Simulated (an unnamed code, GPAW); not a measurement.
# ZrCl (model structure): what the settings do to the optical spectrum

How far do the settings move the optical read-outs of ZrCl (model structure)? The structure is a model built here, which may or may not match a known phase. The cell is first relaxed with the unnamed code.

Calculated with GPAW 26.7.0; DFT, PBE, plane-wave PAW (GPAW data sets), scalar-relativistic, RPA, optical limit.

## 1. Set-up

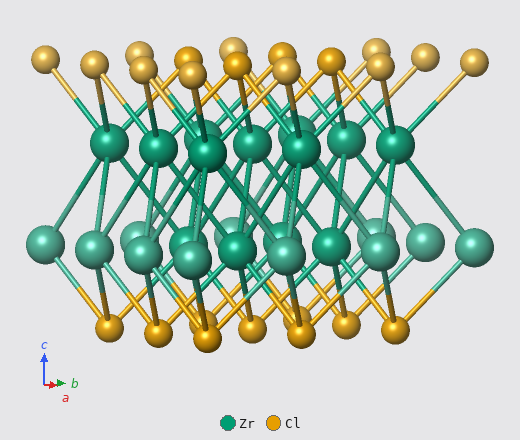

The starting structure, seen from the side, with the c axis up (zirconium teal, chlorine orange). 2×2×1 cells are drawn. Some periodic images of atoms are drawn too.

The cell holds 4 atoms: 2 Zr and 2 Cl. Its edges and angles: a = 3.265 Å, b = 3.265 Å, c = 35.786 Å, α = 90.0°, β = 90.0°, γ = 120.0°. All Br replaced by Cl in a single layer of ZrBr. Vacuum lies along c. The height across the vacuum is the one that the program set for its solve, not the one typed.

## 2. Relaxation

The structure was built or cut out here, so it is relaxed before any spectrum is computed.

This step: DFT, PBE, plane-wave PAW, default files, scalar-relativistic, relaxation (unnamed code).

Contents of input.yaml:

```yaml
crystal:
  lattice:
    - [3.264688604, 5.8e-09, 0.0]
    - [-1.632344307, 2.8273032636, 0.0]
    - [0.0, 0.0, 22.34130055]
  atoms:
    - { symbol: Zr, position: [0.0, 0.0, 0.55217765] }
    - { symbol: Zr, position: [0.3333333333, 0.6666666667, 0.44782235] }
    - { symbol: Cl, position: [0.0, 0.0, 0.36587472] }
    - { symbol: Cl, position: [0.3333333333, 0.6666666667, 0.63412528] }
  periodic: [true, true, false]
kpoints:
  mp_grid: { grid: [8, 8, 1] }
scf:
  occupations: { method: fermi_dirac, width: 0.05 }
hamiltonian:
  xc: pbe
output:
  forces: true
  stress: true
relax:
  f_tol: 0.02
  max_steps: 50
  cell: {}
```

Run with:

```bash
$ dft run input.yaml --threads 1 --pin off --max-ram 4096MiB --backend cpu --events-out ev --progress --plain --runs-dir out
```

Numbers of over 12 decimals in the logs are rounded to 6 here.

The log of the run:

```text
[...]
cell:  # Å, volume = 348.1377 Å³
    - [3.351605, 5.9408135910816226e-9, 0]
    - [-1.675803, 2.902575, 0]
    - [0, 0, 35.786133]
  atoms:
    - { symbol: Zr, position: [-2.6716151195233386e-17, -4.521986827770463e-17, 0.347287] }
    - { symbol: Zr, position: [0.333333, 0.666667, 0.277013] }
    - { symbol: Cl, position: [-2.8437500455258253e-17, -4.6941217537729486e-17, 0.226735] }
    - { symbol: Cl, position: [0.333333, 0.666667, 0.397566] }
[key lines of the parts left out:]
SCF converged after 6 iterations
Free energy (F): -10531.665405 eV
Fermi energy:    -4.462325 eV
P = ½ c Tr σ = -0.0043 N/m
```

It took 23 s on 1 thread of Arm Neoverse V2, shared host; peak memory 0.5 GiB.

With the open boundary the program solves in a cell lengthened to 35.8 Å along the normal; volumes below are of that cell.

Step by step:

```tsv
step	energy less that of the first step (eV)	largest force component (eV/Å)	volume (Å³)
1	0.0000	1.5335	330.32
2	-0.0798	1.3734	340.11
3	-0.2170	0.1806	345.29
4	-0.2211	0.0198	349.06
5	-0.2214	0.0080	348.14
6*	-0.2218	0.0078	348.14
```

Relaxation steps marked * repeat the geometry before them on a plane-wave basis chosen anew for their cell, so energy and pressure can jump there.

The run keeps the 12 symmetry operations that it works with, so distortions that break them were not tested.

```tsv
cell as run	before	after	change
a (Å)	3.265	3.352	+2.7 %
b (Å)	3.265	3.352	+2.7 %
```

The atoms that moved most (Å, along periodic axes as changes of fractional coordinates times the final cell, across vacuum about the mean position):

```tsv
atom	dx	dy	dz	length
Zr2	0.000	0.000	-0.092	0.092
Zr1	0.000	0.000	0.092	0.092
Cl4	0.000	0.000	0.060	0.060
Cl3	0.000	0.000	-0.060	0.060
```

The relaxed structure:

```xyz
4
Lattice="3.3516 0.0000 0.0000 -1.6758 2.9026 0.0000 0.0000 0.0000 35.7861" Properties=species:S:1:pos:R:3
Zr    0.0000    0.0000   12.4281
Zr    0.0000    1.9351    9.9132
Cl    0.0000    0.0000    8.1140
Cl    0.0000    1.9351   14.2273
```

The relaxation ends with a largest force component of 0.0078 eV/Å.

## 3. Ground state

First the ground state: is it a metal or has it a gap?

This step: DFT, PBE, plane-wave PAW (GPAW data sets), scalar-relativistic, ground state (GPAW 26.7.0).

The cell differs from the one that the last finished run ended in (c 35.786 → 22.341 Å).

Contents of gs.py:

```python
from ase import Atoms
from ase.dft.bandgap import bandgap
from gpaw import GPAW, PW, FermiDirac

atoms = Atoms(['Zr', 'Zr', 'Cl', 'Cl'],
              cell=[[3.351605216718, 0.000000005923, 0.000000000000],
                    [-1.675802613489, 2.902575258173, 0.000000000000],
                    [0.000000000000, 0.000000000000, 22.341300550000]],
              scaled_positions=[[1.000000000000, 1.000000000000, 0.556281932600],
                                [0.333333333333, 0.666666666667, 0.443718067400],
                                [1.000000000000, 1.000000000000, 0.363182064100],
                                [0.333333333333, 0.666666666667, 0.636817935900]],
              pbc=[True, True, False])
atoms.calc = GPAW(mode=PW(450), xc='PBE', kpts={'size': (8, 8, 1), 'gamma': True},
                  occupations=FermiDirac(0.05), maxiter=150, txt='gs.txt')
print('energy (eV)', atoms.get_potential_energy())
print('Fermi level (eV)', atoms.calc.get_fermi_level())
print('valence electrons', atoms.calc.get_number_of_electrons())
print('gap (eV)', bandgap(atoms.calc, output=None)[0])
print('direct gap (eV)', bandgap(atoms.calc, direct=True, output=None)[0])
atoms.calc.write('gs.gpw')
```

Run with:

```bash
$ OMP_NUM_THREADS=1 python gs.py
```

The log of the run:

```text
__  _  _
 | _ |_)|_||  |
 |__||  | ||/\| - 26.7.0

Versions:
  Python: 3.12.14
  ASE:    3.29.0
  Numpy:  2.5.5
  Scipy:  1.18.1
  Libxc:  7.0.0

Input parameters:
  mode=PW(ecut=450.000000),
  kpts=MonkhorstPack(size=(8, 8, 1), gamma=True),
  maxiter=150,
  occupations=Occupations(name='fermi-dirac', width=0.05, fixmagmom=False),
  xc=XC(name='PBE')

Diagonalizing LCAO Hamiltonian
Converting LCAO to pw mode

       Cl
[...]
|          0 |       -48.778 |     2.000 |
|        ... |               |           |
|         10 |        -5.913 |     2.000 |
|         11 |        -5.603 |     2.000 |
[...]
|         25 |         3.607 |     0.000 |
|         26 |         3.607 |     0.000 |

No gap
No difference between direct/indirect transitions
vacuum-level: 4.866  # V

--- standard output ---
energy (eV) -23.346289
Fermi level (eV) 0.400974
valence electrons 38.0
gap (eV) 0.0
direct gap (eV) 0.0
[key lines of the parts left out:]
Converged in 10 steps
Free energy:     -23.357304
dipole moment: (-16.887875, -18.860690, 0.000037)  # |e|*Ang
```

This step gave:

```
energy       : -23.35 eV
Fermi energy : 0.4010 eV
electrons    : 38
```

There are states at the Fermi level within the smearing, so the occupations stay smeared and the carriers get a Drude term.

## 4. Bands for the response

The response needs many more empty bands than the density does.

This step: DFT, PBE, plane-wave PAW (GPAW data sets), scalar-relativistic, bands at fixed density (GPAW 26.7.0).

Contents of nscf.py:

```python
from ase.dft.bandgap import bandgap
from gpaw import GPAW, FermiDirac

calc = GPAW('gs.gpw').fixed_density(kpts={'size': (30, 30, 1), 'gamma': True}, nbands=66, convergence={'bands': 60},
                                    occupations=FermiDirac(0.05), txt='nscf.txt')
print('gap (eV)', bandgap(calc, output=None)[0])
print('direct gap (eV)', bandgap(calc, direct=True, output=None)[0])
print('top band over the Fermi level (eV)', min(calc.get_eigenvalues(kpt=k)[59] for k in range(len(calc.get_ibz_k_points()))) - calc.get_fermi_level())
calc.write('full.gpw', mode='all')
```

Run with:

```bash
$ OMP_NUM_THREADS=1 python nscf.py
```

The log of the run:

```text
Diagonalizing LCAO Hamiltonian
Converting LCAO to pw mode
convergence criteria:
- Maximum integral of absolute [eigenst]ate change: 4e-08 eV^2 / valence electron
maximum number of iterations: 150

SCF iterations
|iter     |      energy | eigst |  dens |
|iter:   1||             | +3.18 |       |
|iter:   2||             | +2.04 |       |
|iter:   3||             | +1.22 |       |
[...]
|iter:  16||             | -6.62 |       |
|iter:  17||             | -7.02 |       |
|iter:  18||             | -7.41c|       |
SCF steps: 18
  __  _  _
 | _ |_)|_||  |
 |__||  | ||/\| - 26.7.0

Versions:
  Python: 3.12.14
  ASE:    3.29.0
  Numpy:  2.5.5
  Scipy:  1.18.1
  Libxc:  7.0.0

Input parameters:
  mode=PW(ecut=450.000000),
  convergence={'bands': 60},
  gpts=array([ 18,  18, 112]),
  kpts=MonkhorstPack(size=(30, 30, 1), gamma=True),
  maxiter=150,
  nbands=66,
  occupations=Occupations(name='fermi-dirac', width=0.05, fixmagmom=False),
  parallel={},
  xc=XC(name='PBE')

--- standard output ---
gap (eV) 0.0
direct gap (eV) 0.0
top band over the Fermi level (eV) 16.466294
```

## 5. Dielectric function, RPA

Transitions between filled and empty bands, summed over the zone, give the optical response, so mesh, band count and broadening shape it.

The induced potential is part of this response.

This step: DFT, PBE, plane-wave PAW (GPAW data sets), scalar-relativistic, RPA, optical limit (GPAW 26.7.0).

Contents of df.py:

```python
from gpaw.response.df import DielectricFunction

df = DielectricFunction('full.gpw', frequencies={'type': 'nonlinear', 'domega0': 0.03, 'omega2': 8},
                        ecut=50,
                        eta=0.05,
                        nbands=60,
                        truncation='2D',
                        rate=0.05,
                        txt='df.txt')
for direction in ['x', 'z']:
    df.get_polarizability(xc='RPA', direction=direction, filename=f'df_{direction}.csv')
```

Run with:

```bash
$ OMP_NUM_THREADS=1 python df.py
```

The log of the run:

```text
Using integrator: PointIntegrator
NonLinearFrequencyDescriptor(from 0.000 to 70.275 eV, 506 points)
Nonperiodic BCs:  [False False  True]
Using integrator: PointIntegrator
NonLinearFrequencyDescriptor(from 0.000 to 70.275 eV, 506 points)
Nonperiodic BCs:  [False False  True]
Using integrator: PointIntegrator

Calculating chi0 body with:
    Ground state adapter containing:
    Number of spins: 1
    Number of kpoints: 900
    Number of irreducible kpoints: 91
    Number of completely occupied states: 18
    Number of partially occupied states: 20

[...]
Integral kind: spectral function wings

Calculating drude chi0 with:
    Number of frequency points:506
    Plasma frequency decay rate: 0.05 eV

    Ground state adapter containing:
    Number of spins: 1
    Number of kpoints: 900
    Number of irreducible kpoints: 91
    Number of completely occupied states: 18
    Number of partially occupied states: 20

Symmetries of q_c:
    Direct symmetries (Uq -> q): 6
    Indirect symmetries (TUq -> q): 6
In total 12 allowed symmetries.

91 groups of equivalent kpoints. 89.888889% reduction.

Integral kind: intraband
Plasma frequency:
[[1.7 +0.j 0.  +0.j 0.  +0.j]
 [0.  +0.j 1.7 +0.j 0.  +0.j]
 [0.  +0.j 0.  +0.j 0.02-0.j]]
```

The absorbance of the free sheet, E ∥ x has structure finer than the step of the table below, so its rows give means over 1 eV, whole bins alone (the curve runs from 0.305 to 15.0 eV). Peaks (eV: height): 1.8: 14.3, 4.5: 14.5, 5.6: 13.7, 7.6: 14.2, 8.0: 15.4, 8.8: 12.9, 11.9: 13.0.

Sum at mesh points, not converged in k. Table of absorbance of the free sheet, E ∥ x by photon energy; means over each step:

```tsv
photon energy (eV)	absorbance of the free sheet, E ∥ x (%)
1	7.43
2	9.89
3	5.22
4	9.91
5	11.8
6	7.61
7	8.75
8	12.6
9	11.5
10	9.83
11	8.15
12	10.0
13	8.34
14	8.28
```

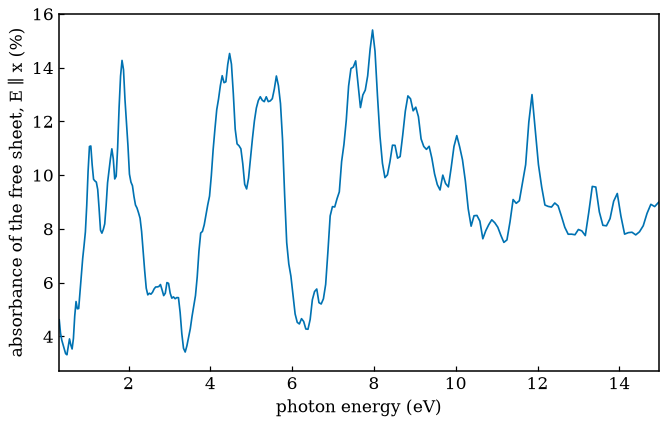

Absorbance of the free sheet, E ∥ x against photon energy.

## 6. Fewer bands

Transitions reach only as high as the empty bands summed, and the bands left out also lower the static response.

Changes to df.py since step 5:

```diff
@@ -5,3 +5,3 @@
                         eta=0.05,
-                        nbands=60,
+                        nbands=32,
                         truncation='2D',
@@ -9,3 +9,3 @@
                         txt='df.txt')
-for direction in ['x', 'z']:
+for direction in ['x']:
     df.get_polarizability(xc='RPA', direction=direction, filename=f'df_{direction}.csv')
```

Run with:

```bash
$ OMP_NUM_THREADS=1 python df.py
```

The log of the run:

```text
Using integrator: PointIntegrator
NonLinearFrequencyDescriptor(from 0.000 to 58.017 eV, 484 points)
Nonperiodic BCs:  [False False  True]
Using integrator: PointIntegrator
NonLinearFrequencyDescriptor(from 0.000 to 58.017 eV, 484 points)
Nonperiodic BCs:  [False False  True]
Using integrator: PointIntegrator

Calculating chi0 body with:
    Ground state adapter containing:
    Number of spins: 1
    Number of kpoints: 900
    Number of irreducible kpoints: 91
    Number of completely occupied states: 18
    Number of partially occupied states: 20

[...]
Integral kind: spectral function wings

Calculating drude chi0 with:
    Number of frequency points:484
    Plasma frequency decay rate: 0.05 eV

    Ground state adapter containing:
    Number of spins: 1
    Number of kpoints: 900
    Number of irreducible kpoints: 91
    Number of completely occupied states: 18
    Number of partially occupied states: 20

Symmetries of q_c:
    Direct symmetries (Uq -> q): 6
    Indirect symmetries (TUq -> q): 6
In total 12 allowed symmetries.

91 groups of equivalent kpoints. 89.888889% reduction.

Integral kind: intraband
Plasma frequency:
[[1.7 +0.j 0.  +0.j 0.  +0.j]
 [0.  +0.j 1.7 +0.j 0.  +0.j]
 [0.  +0.j 0.  +0.j 0.02-0.j]]
```

The runs together. The absorbance of the free sheet by photon energy; read off at these points:

```tsv
photon energy (eV)	base run (%)	fewer bands (%)
1.0	9.75	9.76
1.8	13.5	13.6
2.0	10.7	10.7
3.0	5.77	5.77
4.0	9.57	9.47
4.5	14.3	14.4
5.0	10.9	11.1
5.6	13.5	-
6.0	5.82	-
7.0	8.82	-
7.6	13.6	-
8.0	15.0	-
9.0	12.5	-
10.0	11.3	-
11.0	8.13	-
12.0	10.8	-
13.0	7.98	-
14.0	8.85	-
```

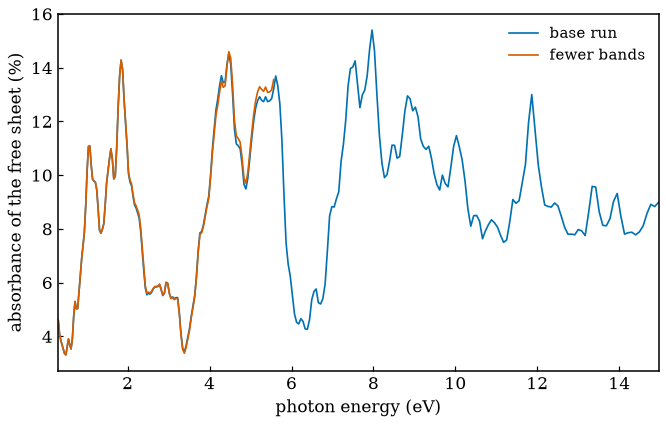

Absorbance of the free sheet against photon energy.

The most distinct maxima of the absorbance of the free sheet (base run) lie at 1.84, 4.47, 5.61, 7.55 and 7.97 eV, the highest at 7.97 eV.

## 7. Carrier damping, 0.01 eV

The Drude term's damping is changed.

Changes to df.py since step 6:

```diff
@@ -5,5 +5,5 @@
                         eta=0.05,
-                        nbands=32,
+                        nbands=60,
                         truncation='2D',
-                        rate=0.05,
+                        rate=0.01,
                         txt='df.txt')
```

Run with:

```bash
$ OMP_NUM_THREADS=1 python df.py
```

The log of the run:

```text
Using integrator: PointIntegrator
NonLinearFrequencyDescriptor(from 0.000 to 70.275 eV, 506 points)
Nonperiodic BCs:  [False False  True]
Using integrator: PointIntegrator
NonLinearFrequencyDescriptor(from 0.000 to 70.275 eV, 506 points)
Nonperiodic BCs:  [False False  True]
Using integrator: PointIntegrator

Calculating chi0 body with:
    Ground state adapter containing:
    Number of spins: 1
    Number of kpoints: 900
    Number of irreducible kpoints: 91
    Number of completely occupied states: 18
    Number of partially occupied states: 20

[...]
Integral kind: spectral function wings

Calculating drude chi0 with:
    Number of frequency points:506
    Plasma frequency decay rate: 0.01 eV

    Ground state adapter containing:
    Number of spins: 1
    Number of kpoints: 900
    Number of irreducible kpoints: 91
    Number of completely occupied states: 18
    Number of partially occupied states: 20

Symmetries of q_c:
    Direct symmetries (Uq -> q): 6
    Indirect symmetries (TUq -> q): 6
In total 12 allowed symmetries.

91 groups of equivalent kpoints. 89.888889% reduction.

Integral kind: intraband
Plasma frequency:
[[1.7 +0.j 0.  +0.j 0.  +0.j]
 [0.  +0.j 1.7 +0.j 0.  +0.j]
 [0.  +0.j 0.  +0.j 0.02-0.j]]
```

The absorbance of the free sheet has structure finer than the step of the table below, so its rows give means over 1 eV, whole bins alone (the curve runs from 0.305 to 15.0 eV). Peaks (eV: height): base run 1.8: 14.3, 4.5: 14.5, 5.6: 13.7, 7.6: 14.2, 8.0: 15.4, 8.8: 12.9, 11.9: 13.0; carrier damping, 0.01 eV 1.8: 14.2, 4.5: 14.5, 5.6: 13.7, 7.6: 14.2, 8.0: 15.4, 8.8: 12.9, 11.9: 13.0.

The runs together. Absorbance of the free sheet against photon energy; means over each step:

```tsv
photon energy (eV)	base run (%)	carrier damping, 0.01 eV (%)
1	7.43	7.12
2	9.89	9.83
3	5.22	5.19
4	9.91	9.90
5	11.8	11.8
6	7.61	7.61
7	8.75	8.75
8	12.6	12.6
9	11.5	11.5
10	9.83	9.83
11	8.15	8.14
12	10.0	10.0
13	8.34	8.34
14	8.28	8.28
```

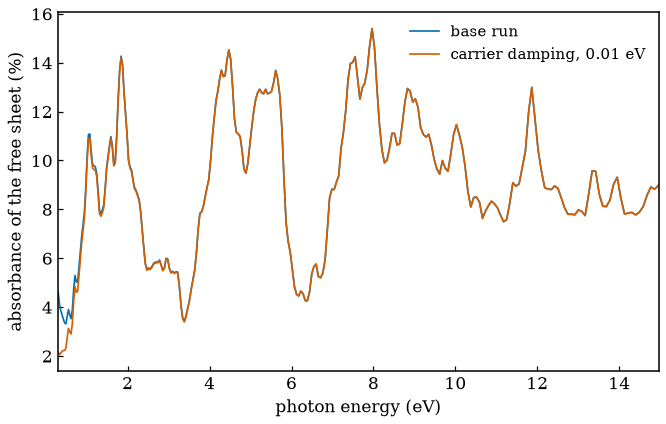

Absorbance of the free sheet, plotted against photon energy.

(Continued in part 2 of 2.)

[Machine, clock and banner lines and Python warnings are left out of the logs.]

[Logs are printed without paths, hosts, clocks, repeated set-up lines and the standing remarks that a program may print on its own settings, such as how far it seeks lower states.]

[Hosts, paths, dates, database ids (printed as entryN), source tags and the programs' standing remarks are cut or masked in the printed files.]
